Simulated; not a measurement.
# Formation energy of N_O in HfO₂

N on an O site (N_O) in HfO₂ (P2₁/c), in a supercell of 96 atoms. The energies are r²SCAN results of an electronic-structure code. Formation energies are given with chemical potentials of the pure elements. For O that is the O-rich limit. Other conditions shift all charge states alike, by an amount that depends on the compounds of N too. The solid line is the lowest formation energy, dotted lines continue each charge state, and the slope is the charge.

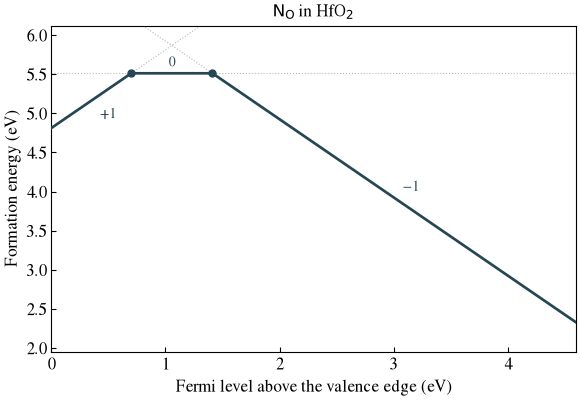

**Which charge state is the lowest with the Fermi level 1.8 eV above the valence edge, and what does the defect cost there?** −1, at 5.12 eV.

**Where is the level ε(0/−1)?** 1.41 eV above the valence edge, which is 3.18 eV below the conduction edge.

**Does it act as a donor or an acceptor when the Fermi level is in the middle of the gap?** As an acceptor: it is negatively charged.

Charge states from +1 to −1 were run. Charged states carry corrections for the periodic images and the potential's zero, of up to 0.10 eV. The gap is 4.60 eV in r²SCAN, as a rule still less than the measured one. N is taken from the pure element. If one of its compounds is more stable under these conditions, the defect costs more, by the same amount in every charge state.

Values given without a source come from calculations.

Wall times in the study that this comes from, which may hold more runs than are used here, on shared hosts:

| run | level | formula | atoms | charge | k-mesh | cutoff | hardware | runs | wall time |
| --- | --- | --- | --- | --- | --- | --- | --- | --- | --- |
| relaxation of atoms | r2SCAN | Hf32NO63 | 96 | -1 | 1×1×1 | 500 eV | 1 × NVIDIA H100 80GB HBM3 with 6 threads of AMD EPYC 7R13 (Zen 3) | 1 | 20 s |
| relaxation of atoms | r2SCAN, spin-polarised | Hf32NO63 | 96 | 0 | 1×1×1 | 500 eV | 1 × NVIDIA H100 80GB HBM3 with 6 threads of AMD EPYC 7R13 (Zen 3) | 1 | 30 s |
| relaxation of atoms | r2SCAN | Hf32NO63 | 96 | +1 | 1×1×1 | 500 eV | 1 × NVIDIA H100 80GB HBM3 with 6 threads of AMD EPYC 7R13 (Zen 3) | 1 | 17 s |
| relaxation of atoms | r2SCAN, spin-polarised | Hf32NO63 | 96 | +1 | 1×1×1 | 500 eV | 1 × NVIDIA H100 80GB HBM3 with 6 threads of AMD EPYC 7R13 (Zen 3) | 1 | 31 s |
| relaxation of atoms | r2SCAN | HfO2 | 24 | 0 | 1×2×2 | 500 eV | 6 threads of AMD EPYC 7R13 (Zen 3) | 1 | 11 s |
| SCF and bands | r2SCAN | HfO2 | 12 | 0 | 6×6×6 | 500 eV | 6 threads of AMD EPYC 7R13 (Zen 3) | 2 | 43 to 47 s each |
| SCF, from a saved state | r2SCAN | Hf32NO63 | 96 | -1 | 2×2×2 | 500 eV | 1 × NVIDIA H100 80GB HBM3 with 6 threads of AMD EPYC 7R13 (Zen 3) | 1 | 16 s |
| SCF, from a saved state | r2SCAN, spin-polarised | Hf32NO63 | 96 | 0 | 2×2×2 | 500 eV | 1 × NVIDIA H100 80GB HBM3 with 6 threads of AMD EPYC 7R13 (Zen 3) | 3 | 18 to 20 s each |
| SCF and fields at the nuclei, from a saved state | r2SCAN, spin-polarised | Hf32NO63 | 96 | 0 | 2×2×2 | 500 eV | 1 × NVIDIA H100 80GB HBM3 with 6 threads of AMD EPYC 7R13 (Zen 3) | 1 | 40 s |
| SCF, from a saved state | r2SCAN | Hf32NO63 | 96 | +1 | 2×2×2 | 500 eV | 1 × NVIDIA H100 80GB HBM3 with 6 threads of AMD EPYC 7R13 (Zen 3) | 1 | 18 s |
| SCF and fields at the nuclei, from a saved state | r2SCAN, spin-polarised | Hf32NO63 | 96 | +1 | 2×2×2 | 500 eV | 1 × NVIDIA H100 80GB HBM3 with 6 threads of AMD EPYC 7R13 (Zen 3) | 1 | 45 s |
| SCF | r2SCAN | HfO2 | 24 | 0 | 2×4×4 | 500 eV | 6 threads of AMD EPYC 7R13 (Zen 3) | 1 | 13 s |
| place-levels (post-processing) | r2SCAN | Hf32NO63 | 96 | 0 | – | – | 6 threads of AMD EPYC 7R13 (Zen 3) | 1 | 0.56 s |

Each time is that of one step. Some steps read the files of earlier runs, which need not all be listed here.
